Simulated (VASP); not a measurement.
# Which axis? Three views of Cr₂O₃

Eskolaite (Cr₂O₃) (space group R3̄c, No. 167); a = 5.059 Å and c = 13.698 Å. This is the relaxed structure, by r²SCAN+U in VASP.

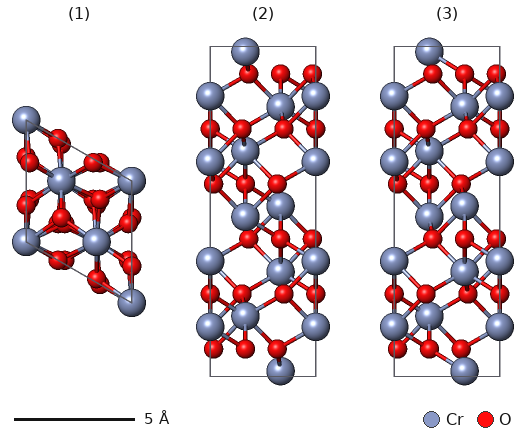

**Which panel looks down c?** Panel (1). Down c the outline of a hexagonal cell is a rhombus with angles of 60° and 120°, 5.06 Å on a side. The other two show rectangles of 4.38 by 13.70 Å, since a and b make an angle of 120° and so one of them is seen foreshortened.

Atoms that lie behind one another merge in such a view: the 46 balls drawn show at 36 places down a, 36 places down b and 28 places down c.

Run time: 3.4 min on 16 MPI ranks of Intel Xeon 6975P-C (Granite Rapids), shared host (VASP, cell relaxation, r2SCAN+U, spin-polarised, Cr2O3, 10 atoms, k-mesh 6×6×6, cutoff 520 eV).
